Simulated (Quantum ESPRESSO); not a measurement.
System: InAs, space group F-43m.

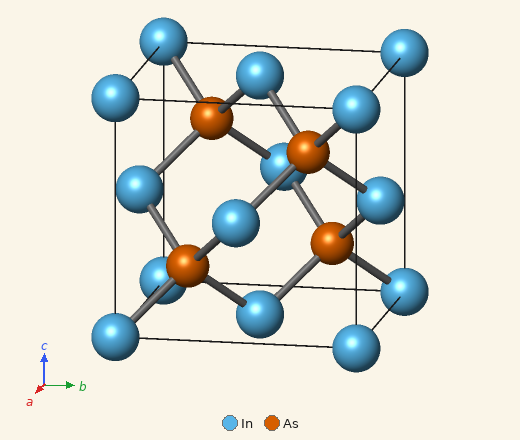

The structure (indium blue, arsenic orange). Bonds to atoms that aren't drawn are left out. Some periodic images of atoms are drawn too.

It takes space group F-43m (No. 216, cubic). Conventional cell: a = 6.016 Å, b = 6.016 Å, c = 6.016 Å, α = 90.00°, β = 90.00°, γ = 90.00°. Nearest to In lie 4 As at 2.60 Å. Nearest to As lie 4 In at 2.60 Å. Farther neighbours are not listed.

```
In As
1.0
    -3.00788    0.00000    3.00788
     0.00000    3.00788    3.00788
    -3.00788    3.00788    0.00000
In As
1 1
Direct
  0.00000 0.00000 0.00000
  0.25000 0.25000 0.25000
```

Computed with Quantum ESPRESSO 7.5: DFT LDA, scalar-relativistic, plane waves, GBRV ultrasoft pseudopotentials. Run with cutoff 50 Ry, 8×8×8 k-mesh, fixed occupations, acoustic sum rule “simple”.

Unit eigenvectors of the mass-weighted matrix after the sum rule; no LO-TO term.

The database entry behind the starting cell differs from later determinations by our own check (about 0.4 % short), so it need not match the best structure at ambient conditions.

Give the vibrational modes at Γ at this level of theory.

2 atoms give 6 modes, of which three are translations at zero and 3 are optical. In the optical mode the centre of mass rests, so As takes the share M(In)/(M(As) + M(In)) = 61 % of the kinetic energy. The highest mode in this list at Γ, 217.8 cm⁻¹, has its largest share on As (61 % of the kinetic energy).

The modes at Γ (shares of kinetic energy by element, %):

| mode | frequency (cm⁻¹) | symmetry | In % | As % |
| --- | --- | --- | --- | --- |
| 1 | 0.0 | acoustic | 61 | 39 |
| 2 | 0.0 | acoustic | 61 | 39 |
| 3 | 0.0 | acoustic | 61 | 39 |
| 4 | 217.8 | T2 | 39 | 61 |
| 5 | 217.8 | T2 | 39 | 61 |
| 6 | 217.8 | T2 | 39 | 61 |

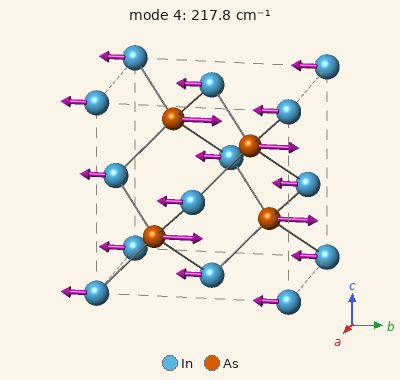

Displacement patterns of mode 4 at Γ; arrows are exaggerated.

Measured cost of this study's runs, whether or not they are used above (LDA, InAs, 2 atoms, k-mesh 8×8×8, cutoff 50 Ry), on shared hosts:

| program | run | hardware | wall time |
| --- | --- | --- | --- |
| Quantum ESPRESSO's pw.x | SCF | 8 MPI ranks of Intel Xeon Platinum 8581C at 2.30GHz (Emerald Rapids) | 5.8 s |
| Quantum ESPRESSO's ph.x | phonons by linear response | 8 MPI ranks of Intel Xeon Platinum 8581C at 2.30GHz (Emerald Rapids) | 82 s |
| Quantum ESPRESSO's dynmat.x | zone-centre modes, IR and Raman | 1 thread of Intel Xeon Platinum 8581C at 2.30GHz (Emerald Rapids) | 0.57 s |

Each time is that of one step. Some steps read the files of earlier runs, which need not all be listed here.

[Host names and launcher messages were left out of these logs when they were recorded.]

[Logs are printed without paths, hosts, clocks, repeated set-up lines and the standing remarks that a program may print on its own settings, such as how far it seeks lower states.]

[Hosts, paths, dates, database ids (printed as entryN), source tags and the programs' standing remarks are cut or masked in the printed files.]
